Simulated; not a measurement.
# Neighbours in BaPtGe, shell by shell

BaPtGe in the cubic space group P2₁3, with a = 6.758 Å. This is the relaxed structure, by r²SCAN with rVV10 dispersion.

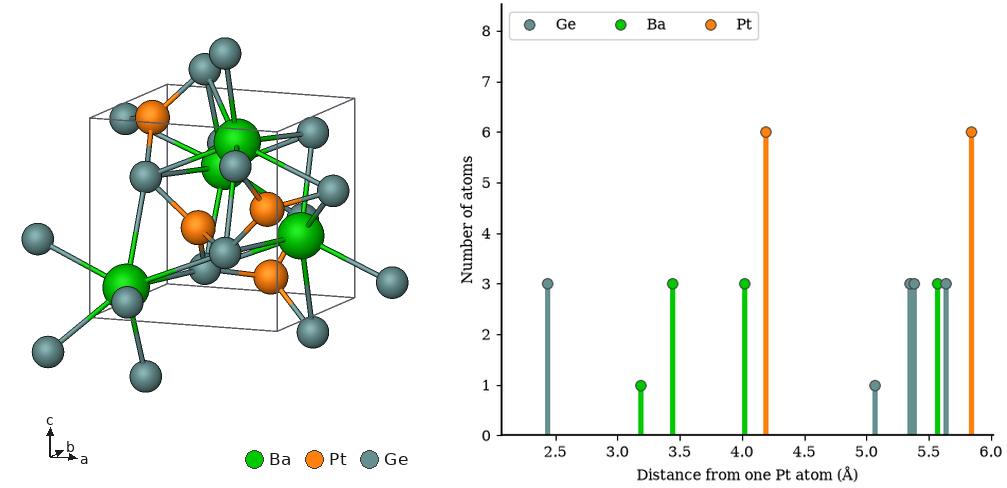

Counting outward from one Pt, the atoms come in shells: 3 Ge at 2.43 Å, 1 Ba at 3.18 Å, 3 Ba at 3.44 Å and 3 Ba at 4.02 Å. These are the distances at which a pair distribution function of the crystal peaks. The nearest other Pt atoms lie 4.19 Å away, 1.72 times as far as the first shell.

| distance (Å) | element | atoms |
| --- | --- | --- |
| 2.432 | Ge | 3 |
| 3.183 | Ba | 1 |
| 3.441 | Ba | 3 |
| 4.018 | Ba | 3 |
| 4.191 | Pt | 6 |
| 5.067 | Ge | 1 |
| 5.344 | Ge | 3 |
| 5.379 | Ge | 3 |
| 5.564 | Ba | 3 |
| 5.639 | Ge | 3 |
| 5.838 | Pt | 6 |

Measured cost: 4.1 min on 4 threads of Arm Neoverse V1, shared host (cell relaxation, r2SCAN+rVV10, BaGePt, 12 atoms, k-mesh 6×6×6, cutoff 500 eV).
